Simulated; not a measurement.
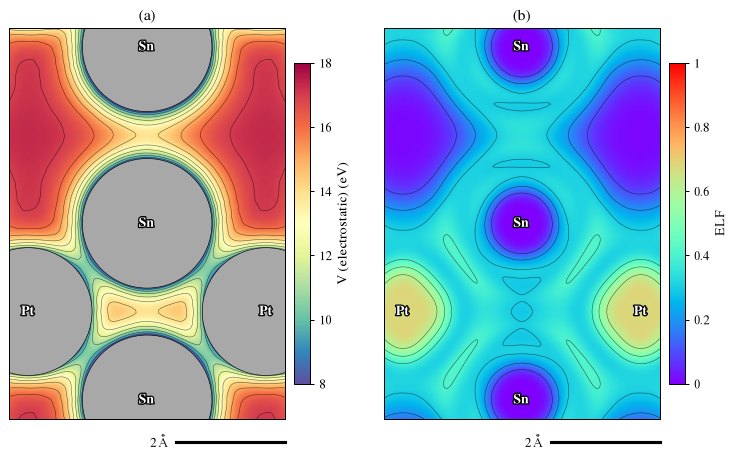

*Sn$_{2}$Pt. (a) electrostatic potential energy of an electron; (b) electron localisation function on the (010) plane of the conventional cell. Grey discs cover the atomic cores in the potential map.*

Space group Immm; changed on purpose from its base cell (engineering shear strain xy -0.0933, strain +e along x and -e along y +0.0000); not relaxed (largest force 0.6 eV/Å).

Level of theory: DFT PBEsol, scalar-relativistic, plane waves, PAW.

```cif
data_structure
_symmetry_space_group_name_H-M 'P 1'
_symmetry_Int_Tables_number 1
_cell_length_a 4.3516
_cell_length_b 4.7774
_cell_length_c 6.4552
_cell_angle_alpha 90.000
_cell_angle_beta 90.000
_cell_angle_gamma 90.000
_cell_volume 134.20
loop_
_atom_site_label
_atom_site_type_symbol
_atom_site_fract_x
_atom_site_fract_y
_atom_site_fract_z
_atom_site_occupancy
Sn1 Sn 0.50000 0.00000 0.25000 1
Sn2 Sn 0.00000 0.50000 0.75000 1
Sn3 Sn 0.00000 0.50000 0.25000 1
Sn4 Sn 0.50000 0.00000 0.75000 1
Pt1 Pt 0.00000 0.00000 0.00000 1
Pt2 Pt 0.50000 0.50000 0.50000 1
```

> Describe what can be read from this map.

The plane passes through Sn and Pt nuclei.
Sn–Pt (2.71 Å): the ELF is about 0.40 at the midpoint.
The features right at Pt lie inside the PAW spheres, where the map follows smoothed inner orbitals and isn't to be read closely.
Outside the cores the potential energy rises away from the atoms and is highest about 2.7 Å from the nearest atoms; its zero is arbitrary.

> Does the calculation give a band gap?

It is gapless in this calculation (a metal or semimetal).

Time and hardware: the PBEsol single point behind this (3 atoms in its input) took 40 s on one thread of Arm Neoverse N1, with a peak memory of 0.5 GiB. Launch command: `dft run input.yaml --threads 1 --pin off --max-ram 2048MiB --backend cpu --events-out ev --progress --plain --runs-dir out`. The host was shared with other jobs. The program was a development build.
